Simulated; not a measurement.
## Geometry relaxation, with input and output: C2H9BSi2

- system: C2H9BSi2
- method: RKS PBE0-D4/def2-TZVP

The geometry: PBE-D4/def2-SVP start. Figures and captions count atoms from 1; the log counts them from 0 in places.

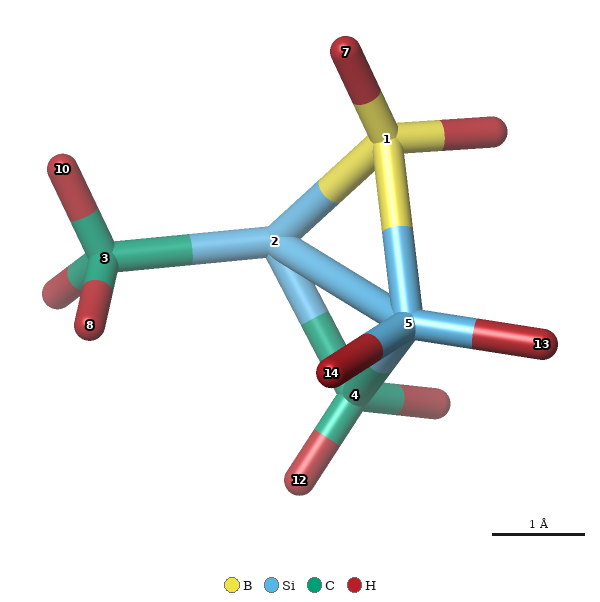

**Figure 1.** The input geometry (stick view, seen at a tilt; atoms are numbered from 1 in the order of the input). Bond lengths as drawn: B–H 1.22 to 1.23 Å, B–Si 1.95 to 2.15 Å, C–H 1.11 Å, C–Si 1.89 to 1.95 Å, H–Si 1.50 to 1.51 Å and Si–Si 2.44 Å.

## Input file
```yaml
crystal:
  periodic: [false, false, false]
  atoms:
    - {symbol: B, position_ang: [0.261461, 1.739264, -0.510099]}
    - {symbol: Si, position_ang: [-0.477232, 0.395415, 0.688549]}
    - {symbol: C, position_ang: [0.466971, -0.468730, 2.079164]}
    - {symbol: C, position_ang: [-1.196018, -0.854800, -0.534605]}
    - {symbol: Si, position_ang: [0.280098, -0.127623, -1.573620]}
    - {symbol: H, position_ang: [-0.530685, 2.269938, -1.281631]}
    - {symbol: H, position_ang: [1.221324, 2.390828, -0.141498]}
    - {symbol: H, position_ang: [1.062421, -1.308438, 1.659585]}
    - {symbol: H, position_ang: [-0.241988, -0.903853, 2.815517]}
    - {symbol: H, position_ang: [1.147890, 0.228452, 2.605905]}
    - {symbol: H, position_ang: [-2.150362, -0.549571, -1.006883]}
    - {symbol: H, position_ang: [-1.210313, -1.928440, -0.271141]}
    - {symbol: H, position_ang: [-0.105945, 0.148821, -2.996400]}
    - {symbol: H, position_ang: [1.459377, -1.060362, -1.503943]}
basis:
  gaussian: {orbitals: def2-TZVP}
hamiltonian: {xc: pbe0, dispersion: d4}
relax: {f_tol: 0.005, max_steps: 150}
```

Run on 4 threads of Arm Neoverse V1, 23 GiB of memory available, shared host.

Launch command:
```bash
dft run in.yaml --threads 4 --pin off --events-out ev --progress --plain --max-ram 10444MiB
```

## What the program printed
```
Functional definition: PBE0
  name "PBE0"
  cite "Adamo & Barone, J. Chem. Phys. 110, 6158 (1999) doi:10.1063/1.478522"
  cite "Perdew, Burke & Ernzerhof, Phys. Rev. Lett. 77, 3865 (1996) doi:10.1103/PhysRevLett.77.3865"
  parent pbe
  parameter a = 0.25
  parameter kappa = 0.804
  parameter beta = 0.06672455060314922
  exchange = (1 - a)*pbe_x(kappa = kappa, mu = beta*pi^2/3) + a*exact_x
  correlation = pbe_c(beta = beta)
1461 factors; their error is unknown
mean field evaluation 1: about -18630.8439 eV, gradient 6.8e1 eV
mean field evaluation 2: about -18625.7722 eV, gradient 7.7e1 eV
mean field evaluation 4: about -18642.4833 eV, gradient 4.6e0 eV
mean field evaluation 8: about -18642.5404 eV, gradient 8.0e-2 eV
mean field evaluation 16: about -18642.5968 eV, gradient 1.3e-4 eV
mean field -18642.59680850 eV, -685.1027963063 hartree, gradient 2.2e-5 eV, S^2 0.000000; 0 other end points of the search recorded, 0 dependent functions left out
the calculation of the forces begins
reference -18642.59684647 eV, -685.1027977018 hartree; 27, 27 occupied and 194, 194 virtual orbitals, 1461 factors
relax step   1: F+E_penalty+E_count = -18642.89576459 eV  Δ(F+E_penalty+E_count) = +0.000e0 eV  max|allowed force component| = 5.832e-1 eV/Å  Δτ_max = 0.0000 Å  (29 SCF iters, accepted)
these checks for a lower state are left out or cut short: starts, cluster_reference, orbital_swaps, neighbouring_geometries, increment
1461 factors; their error is unknown
mean field -18642.64901930 eV, -685.1047150180 hartree, gradient 2.0e-5 eV, S^2 0.000000; 0 other end points of the search recorded, 0 dependent functions left out
the calculation of the forces begins
reference -18642.64905708 eV, -685.1047164065 hartree; 27, 27 occupied and 194, 194 virtual orbitals, 1461 factors
relax step   2: F+E_penalty+E_count = -18642.94877115 eV  Δ(F+E_penalty+E_count) = -5.301e-2 eV  max|allowed force component| = 1.698e-1 eV/Å  Δτ_max = 0.0230 Å  (33 SCF iters, accepted)
these checks for a lower state are left out or cut short: starts, cluster_reference, orbital_swaps, neighbouring_geometries, increment
1461 factors; their error is unknown
mean field evaluation 32: about -18642.6561 eV, gradient 1.9e-5 eV
mean field -18642.65608112 eV, -685.1049745349 hartree, gradient 1.9e-5 eV, S^2 0.000000; 0 other end points of the search recorded, 0 dependent functions left out
the calculation of the forces begins
reference -18642.65611880 eV, -685.1049759197 hartree; 27, 27 occupied and 194, 194 virtual orbitals, 1461 factors
relax step   3: F+E_penalty+E_count = -18642.95644651 eV  Δ(F+E_penalty+E_count) = -7.675e-3 eV  max|allowed force component| = 5.015e-2 eV/Å  Δτ_max = 0.0160 Å  (33 SCF iters, accepted)
these checks for a lower state are left out or cut short: starts, cluster_reference, orbital_swaps, neighbouring_geometries, increment
1461 factors; their error is unknown
mean field -18642.65641787 eV, -685.1049869103 hartree, gradient 1.9e-5 eV, S^2 0.000000; 0 other end points of the search recorded, 0 dependent functions left out
the calculation of the forces begins
reference -18642.65645555 eV, -685.1049882950 hartree; 27, 27 occupied and 194, 194 virtual orbitals, 1461 factors
relax step   4: F+E_penalty+E_count = -18642.95673443 eV  Δ(F+E_penalty+E_count) = -2.879e-4 eV  max|allowed force component| = 1.898e-2 eV/Å  Δτ_max = 0.0071 Å  (34 SCF iters, accepted)
these checks for a lower state are left out or cut short: starts, cluster_reference, orbital_swaps, neighbouring_geometries, increment
1461 factors; their error is unknown
mean field -18642.65675992 eV, -685.1049994806 hartree, gradient 1.9e-5 eV, S^2 0.000000; 0 other end points of the search recorded, 0 dependent functions left out
the calculation of the forces begins
reference -18642.65679761 eV, -685.1050008656 hartree; 27, 27 occupied and 194, 194 virtual orbitals, 1461 factors
relax step   5: F+E_penalty+E_count = -18642.95689866 eV  Δ(F+E_penalty+E_count) = -1.642e-4 eV  max|allowed force component| = 1.776e-2 eV/Å  Δτ_max = 0.0099 Å  (33 SCF iters, accepted)
these checks for a lower state are left out or cut short: starts, cluster_reference, orbital_swaps, neighbouring_geometries, increment
1461 factors; their error is unknown
mean field -18642.65695161 eV, -685.1050065250 hartree, gradient 1.9e-5 eV, S^2 0.000000; 0 other end points of the search recorded, 0 dependent functions left out
the calculation of the forces begins
reference -18642.65698930 eV, -685.1050079101 hartree; 27, 27 occupied and 194, 194 virtual orbitals, 1461 factors
relax step   6: F+E_penalty+E_count = -18642.95696430 eV  Δ(F+E_penalty+E_count) = -6.565e-5 eV  max|allowed force component| = 1.201e-2 eV/Å  Δτ_max = 0.0078 Å  (33 SCF iters, accepted)
these checks for a lower state are left out or cut short: starts, cluster_reference, orbital_swaps, neighbouring_geometries, increment
1461 factors; their error is unknown
mean field -18642.65721236 eV, -685.1050161074 hartree, gradient 1.9e-5 eV, S^2 0.000000; 0 other end points of the search recorded, 0 dependent functions left out
the calculation of the forces begins
reference -18642.65725006 eV, -685.1050174926 hartree; 27, 27 occupied and 194, 194 virtual orbitals, 1461 factors
relax step   7: F+E_penalty+E_count = -18642.95701914 eV  Δ(F+E_penalty+E_count) = -5.484e-5 eV  max|allowed force component| = 5.878e-3 eV/Å  Δτ_max = 0.0141 Å  (32 SCF iters, accepted)
these checks for a lower state are left out or cut short: starts, cluster_reference, orbital_swaps, neighbouring_geometries, increment
1461 factors; their error is unknown
mean field evaluation 64: about -18642.6572 eV, gradient 1.3e-3 eV
mean field -18642.65724575 eV, -685.1050173343 hartree, gradient 2.6e-5 eV, S^2 0.000000; 0 other end points of the search recorded, 0 dependent functions left out
the calculation of the forces begins
reference -18642.65728344 eV, -685.1050187195 hartree; 27, 27 occupied and 194, 194 virtual orbitals, 1461 factors
relax step   8: F+E_penalty+E_count = -18642.95703567 eV  Δ(F+E_penalty+E_count) = -1.652e-5 eV  max|allowed force component| = 4.379e-3 eV/Å  Δτ_max = 0.0058 Å  (24 SCF iters, accepted)
```

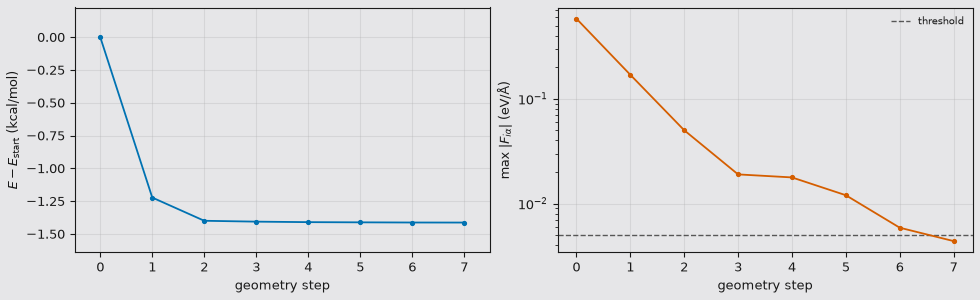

**Figure 2.** Progress of the relaxation, step by step (the first geometry is step 0 here and step 1 in the log).

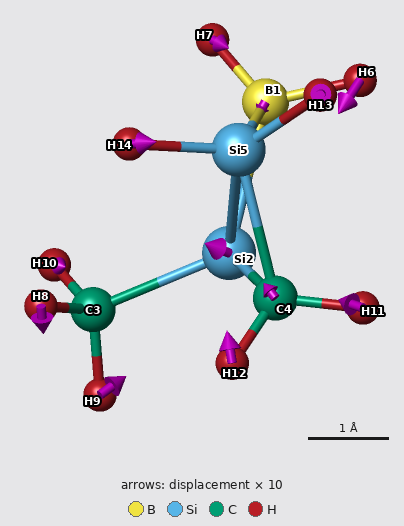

**Figure 3.** The starting structure with the displacements as pink arrows, magnified 10 times (ball-and-stick view, seen at a tilt). The two geometries are laid on each other by the best rigid fit. The atom that moves furthest after the best rigid fit is H6 (0.056 Å). By element the largest moves are H 0.056 Å, Si 0.042 Å, C 0.025 Å, B 0.019 Å. Distances before and after: Si2–Si5 2.442 → 2.414 Å, Si2–C4 1.891 → 1.864 Å, C4–Si5 1.946 → 1.922 Å, B1–Si2 1.946 → 1.923 Å. Among the angles that change: C3–Si2–Si5 115.4° → 117.5°. Over 7 geometry steps the energy falls by 1.41 kcal/mol. The largest force component goes from 0.58 to 0.0044 eV/Å. (Atoms are counted from 1 in the order of the input.)

```
1461 factors; their error is unknown
mean field -18642.65724575 eV, -685.1050173343 hartree, gradient 3.5e-5 eV, S^2 0.000000; 1 other end points of the search recorded, 0 dependent functions left out
the calculation of the forces begins
reference -18642.65728344 eV, -685.1050187195 hartree; 27, 27 occupied and 194, 194 virtual orbitals, 1461 factors
Total energy: -18642.95707336 eV, -685.1160357957 hartree
Atom 0 at     0.259528     1.724290    -0.498241 Å, force     0.002163    -0.002059    -0.000077 eV/Å
Atom 1 at    -0.444055     0.372715     0.675088 Å, force    -0.000118    -0.004379    -0.003846 eV/Å
Atom 2 at     0.461181    -0.468212     2.075719 Å, force     0.000457     0.001864     0.000922 eV/Å
Atom 3 at    -1.173327    -0.844844    -0.533659 Å, force    -0.002306     0.003554     0.003962 eV/Å
Atom 4 at     0.273409    -0.126796    -1.574624 Å, force     0.001645     0.000383     0.000719 eV/Å
Atom 5 at    -0.531958     2.216133    -1.265906 Å, force    -0.000628    -0.000151    -0.000627 eV/Å
Atom 6 at     1.199006     2.381504    -0.156913 Å, force    -0.001899     0.000743     0.001047 eV/Å
Atom 7 at     1.038154    -1.315203     1.692117 Å, force    -0.001046     0.000335    -0.000656 eV/Å
Atom 8 at    -0.255701    -0.864447     2.801026 Å, force     0.001083     0.000377    -0.000829 eV/Å
Atom 9 at     1.135429     0.219832     2.587091 Å, force     0.000226    -0.001585     0.000392 eV/Å
Atom 10 at    -2.120253    -0.537034    -0.977860 Å, force    -0.000380     0.000010    -0.000967 eV/Å
Atom 11 at    -1.180876    -1.904234    -0.288162 Å, force    -0.000233     0.000580     0.000176 eV/Å
Atom 12 at    -0.107458     0.173710    -2.973770 Å, force    -0.000736    -0.000676    -0.000339 eV/Å
Atom 13 at     1.433920    -1.056514    -1.533007 Å, force     0.001773     0.001004     0.000124 eV/Å
Dipole moment:    -0.179448    -0.469658     0.350065 e Å
```

## Trajectory as extended XYZ (Å, eV, eV/Å), 8 frames, from step=1 to step=8
```
14
Properties=species:S:1:pos:R:3:forces:R:3 step=1 energy=-18642.89577
B     0.2615    1.7393   -0.5101   -0.0133   0.2217  -0.0231
Si   -0.4772    0.3954    0.6885    0.1750  -0.3800  -0.2872
C     0.4670   -0.4687    2.0792    0.0848  -0.1015   0.1637
C    -1.1960   -0.8548   -0.5346   -0.0973   0.0129   0.0257
Si    0.2801   -0.1276   -1.5736   -0.1454  -0.1745   0.0374
H    -0.5307    2.2699   -1.2816    0.2671  -0.1977   0.2560
H     1.2213    2.3908   -0.1415   -0.3549  -0.2571  -0.1339
H     1.0624   -1.3084    1.6596   -0.2931   0.4184   0.1984
H    -0.2420   -0.9039    2.8155    0.3442   0.2202  -0.3630
H     1.1479    0.2285    2.6059   -0.3448  -0.3490  -0.2671
H    -2.1504   -0.5496   -1.0069    0.4882  -0.1395   0.2423
H    -1.2103   -1.9284   -0.2711    0.0359   0.5832  -0.1383
H    -0.1059    0.1488   -2.9964    0.0941  -0.0505   0.3153
H     1.4594   -1.0604   -1.5039   -0.2405   0.1935  -0.0261
14
Properties=species:S:1:pos:R:3:forces:R:3 step=2 energy=-18642.94877
B     0.2590    1.7309   -0.5080   -0.0259   0.0381   0.0506
Si   -0.4690    0.3875    0.6827    0.0962  -0.1610  -0.1698
C     0.4633   -0.4671    2.0710   -0.0058  -0.0009   0.0056
C    -1.1875   -0.8492   -0.5312    0.0394   0.0777   0.0428
Si    0.2767   -0.1291   -1.5677   -0.1104  -0.0574   0.0661
H    -0.5246    2.2502   -1.2740    0.0878  -0.0662   0.0750
H     1.2093    2.3722   -0.1450   -0.1082  -0.0671  -0.0430
H     1.0538   -1.2977    1.6592   -0.0837   0.1177   0.0579
H    -0.2406   -0.8952    2.7977    0.0937   0.0645  -0.1067
H     1.1347    0.2236    2.5922   -0.0974  -0.0948  -0.0760
H    -2.1329   -0.5450   -0.9925    0.1424  -0.0412   0.0631
H    -1.1973   -1.9104   -0.2733    0.0076   0.1574  -0.0399
H    -0.1039    0.1528   -2.9757    0.0236  -0.0097   0.0793
H     1.4461   -1.0527   -1.5065   -0.0593   0.0428  -0.0051
14
Properties=species:S:1:pos:R:3:forces:R:3 step=3 energy=-18642.95645
B     0.2594    1.7268   -0.5021   -0.0279  -0.0338   0.0501
Si   -0.4598    0.3800    0.6762    0.0184   0.0167  -0.0290
C     0.4614   -0.4653    2.0646   -0.0069   0.0122  -0.0184
C    -1.1808   -0.8467   -0.5282    0.0194   0.0332   0.0096
Si    0.2719   -0.1300   -1.5644    0.0008  -0.0116  -0.0003
H    -0.5180    2.2360   -1.2708   -0.0073   0.0032  -0.0123
H     1.2024    2.3686   -0.1419    0.0077   0.0052  -0.0039
H     1.0509   -1.2939    1.6608    0.0074  -0.0106   0.0042
H    -0.2440   -0.8877    2.7853   -0.0097  -0.0044   0.0090
H     1.1270    0.2246    2.5838    0.0067   0.0064   0.0072
H    -2.1220   -0.5423   -0.9858   -0.0158  -0.0006  -0.0014
H    -1.1891   -1.9037   -0.2743   -0.0011  -0.0115  -0.0025
H    -0.1083    0.1577   -2.9661    0.0011   0.0038  -0.0044
H     1.4361   -1.0533   -1.5081    0.0071  -0.0082  -0.0079
14
Properties=species:S:1:pos:R:3:forces:R:3 step=4 energy=-18642.95673
B     0.2571    1.7254   -0.5000    0.0044  -0.0008   0.0190
Si   -0.4572    0.3786    0.6758    0.0146   0.0037  -0.0101
C     0.4619   -0.4650    2.0662   -0.0032   0.0033  -0.0060
C    -1.1798   -0.8450   -0.5290    0.0017  -0.0036  -0.0019
Si    0.2731   -0.1308   -1.5659   -0.0092   0.0002  -0.0001
H    -0.5205    2.2321   -1.2709   -0.0030  -0.0017  -0.0045
H     1.2008    2.3682   -0.1432    0.0022   0.0094  -0.0029
H     1.0518   -1.2955    1.6664    0.0018  -0.0039   0.0029
H    -0.2455   -0.8852    2.7867   -0.0047  -0.0014   0.0050
H     1.1270    0.2255    2.5857    0.0028   0.0039   0.0034
H    -2.1221   -0.5393   -0.9840   -0.0055  -0.0014  -0.0009
H    -1.1889   -1.9027   -0.2773   -0.0038  -0.0079  -0.0009
H    -0.1071    0.1606   -2.9669    0.0010   0.0032  -0.0032
H     1.4364   -1.0560   -1.5147    0.0009  -0.0029   0.0002
14
Properties=species:S:1:pos:R:3:forces:R:3 step=5 energy=-18642.95690
B     0.2577    1.7252   -0.4981    0.0101   0.0046  -0.0035
Si   -0.4523    0.3759    0.6741   -0.0020   0.0016   0.0178
C     0.4621   -0.4650    2.0691    0.0030  -0.0062   0.0011
C    -1.1787   -0.8458   -0.5304   -0.0027  -0.0057  -0.0123
Si    0.2723   -0.1307   -1.5690   -0.0007   0.0007  -0.0050
H    -0.5210    2.2277   -1.2711   -0.0027  -0.0037   0.0019
H     1.2003    2.3720   -0.1446   -0.0024   0.0006  -0.0034
H     1.0514   -1.2992    1.6756   -0.0025   0.0019   0.0023
H    -0.2484   -0.8803    2.7897   -0.0005   0.0029  -0.0015
H     1.1274    0.2262    2.5879   -0.0014   0.0011  -0.0010
H    -2.1228   -0.5391   -0.9815    0.0023  -0.0002   0.0023
H    -1.1881   -1.9043   -0.2814    0.0013   0.0014   0.0003
H    -0.1077    0.1662   -2.9691    0.0005   0.0010   0.0007
H     1.4347   -1.0579   -1.5223   -0.0023   0.0000   0.0003
14
Properties=species:S:1:pos:R:3:forces:R:3 step=6 energy=-18642.95696
B     0.2583    1.7246   -0.4978    0.0108   0.0044  -0.0042
Si   -0.4496    0.3744    0.6742   -0.0019  -0.0020   0.0120
C     0.4620   -0.4655    2.0715    0.0031  -0.0058   0.0023
C    -1.1771   -0.8460   -0.5317   -0.0045  -0.0032  -0.0087
Si    0.2724   -0.1299   -1.5711   -0.0009   0.0016  -0.0029
H    -0.5234    2.2241   -1.2699   -0.0022  -0.0028   0.0016
H     1.2002    2.3743   -0.1478   -0.0038  -0.0003  -0.0019
H     1.0489   -1.3031    1.6818   -0.0035   0.0029   0.0012
H    -0.2508   -0.8756    2.7930    0.0011   0.0026  -0.0017
H     1.1288    0.2256    2.5884   -0.0021  -0.0005  -0.0014
H    -2.1223   -0.5389   -0.9802    0.0025   0.0000   0.0022
H    -1.1859   -1.9049   -0.2843    0.0016   0.0030   0.0009
H    -0.1080    0.1706   -2.9703    0.0004  -0.0019   0.0005
H     1.4334   -1.0589   -1.5271   -0.0007   0.0020   0.0001
14
Properties=species:S:1:pos:R:3:forces:R:3 step=7 energy=-18642.95702
B     0.2598    1.7238   -0.4980    0.0032  -0.0002   0.0006
Si   -0.4449    0.3725    0.6747   -0.0032  -0.0019  -0.0019
C     0.4618   -0.4673    2.0751    0.0004  -0.0022   0.0018
C    -1.1748   -0.8451   -0.5337    0.0011  -0.0020   0.0041
Si    0.2728   -0.1282   -1.5744    0.0012   0.0059   0.0003
H    -0.5285    2.2174   -1.2676   -0.0026   0.0002   0.0003
H     1.1987    2.3800   -0.1527   -0.0010  -0.0024  -0.0033
H     1.0426   -1.3116    1.6911   -0.0031   0.0026  -0.0002
H    -0.2545   -0.8674    2.7990    0.0028   0.0014  -0.0019
H     1.1329    0.2225    2.5883   -0.0012  -0.0023  -0.0008
H    -2.1217   -0.5370   -0.9778    0.0031   0.0006  -0.0010
H    -1.1828   -1.9045   -0.2883    0.0002   0.0014   0.0007
H    -0.1083    0.1727   -2.9734    0.0002   0.0004   0.0001
H     1.4341   -1.0570   -1.5333   -0.0011  -0.0014   0.0013
14
Properties=species:S:1:pos:R:3:forces:R:3 step=8 energy=-18642.95704
B     0.2595    1.7243   -0.4982    0.0022  -0.0021  -0.0001
Si   -0.4441    0.3727    0.6751   -0.0001  -0.0044  -0.0038
C     0.4612   -0.4682    2.0757    0.0005   0.0019   0.0009
C    -1.1733   -0.8448   -0.5337   -0.0023   0.0036   0.0040
Si    0.2734   -0.1268   -1.5746    0.0016   0.0004   0.0007
H    -0.5320    2.2161   -1.2659   -0.0006  -0.0002  -0.0006
H     1.1990    2.3815   -0.1569   -0.0019   0.0007   0.0010
H     1.0382   -1.3152    1.6921   -0.0010   0.0003  -0.0007
H    -0.2557   -0.8644    2.8010    0.0011   0.0004  -0.0008
H     1.1354    0.2198    2.5871    0.0002  -0.0016   0.0004
H    -2.1203   -0.5370   -0.9779   -0.0004   0.0000  -0.0010
H    -1.1809   -1.9042   -0.2882   -0.0002   0.0006   0.0002
H    -0.1075    0.1737   -2.9738   -0.0007  -0.0007  -0.0003
H     1.4339   -1.0565   -1.5330    0.0018   0.0010   0.0001
```

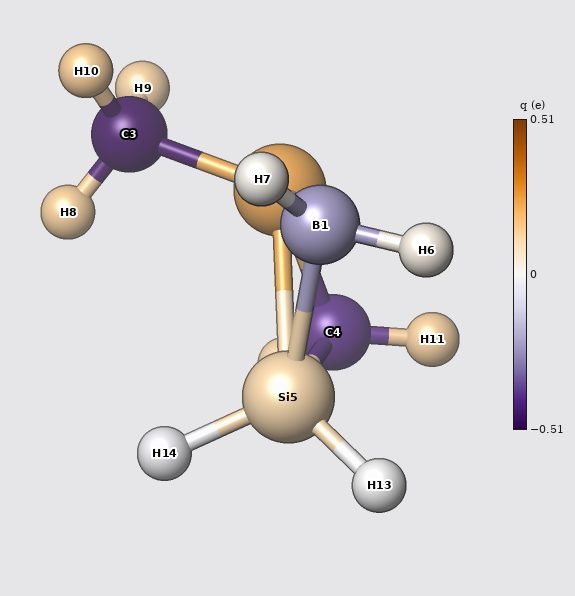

**Figure 4.** Mulliken charges, as the colour of each atom (ball-and-stick view, seen at a tilt; atoms are numbered from 1 in the order of the input). By element: B −0.22, Si +0.11 to +0.24, C −0.49 to −0.42 and H −0.02 to +0.16 e.

## Key numbers

| quantity | value |
| --- | --- |
| outcome | converged |
| total energy | −18642.9571 eV |
| mean-field energy | −18642.6573 eV |
| dispersion energy | −0.2998 eV |
| SCF solution under orbital rotations | stable |
| largest force (length of the vector) at the end | 0.006 eV/Å |
| dipole moment | 2.94 D |
| wall time | 39 s (CPU time 2.4 min) |
| peak memory | 0.66 GiB |
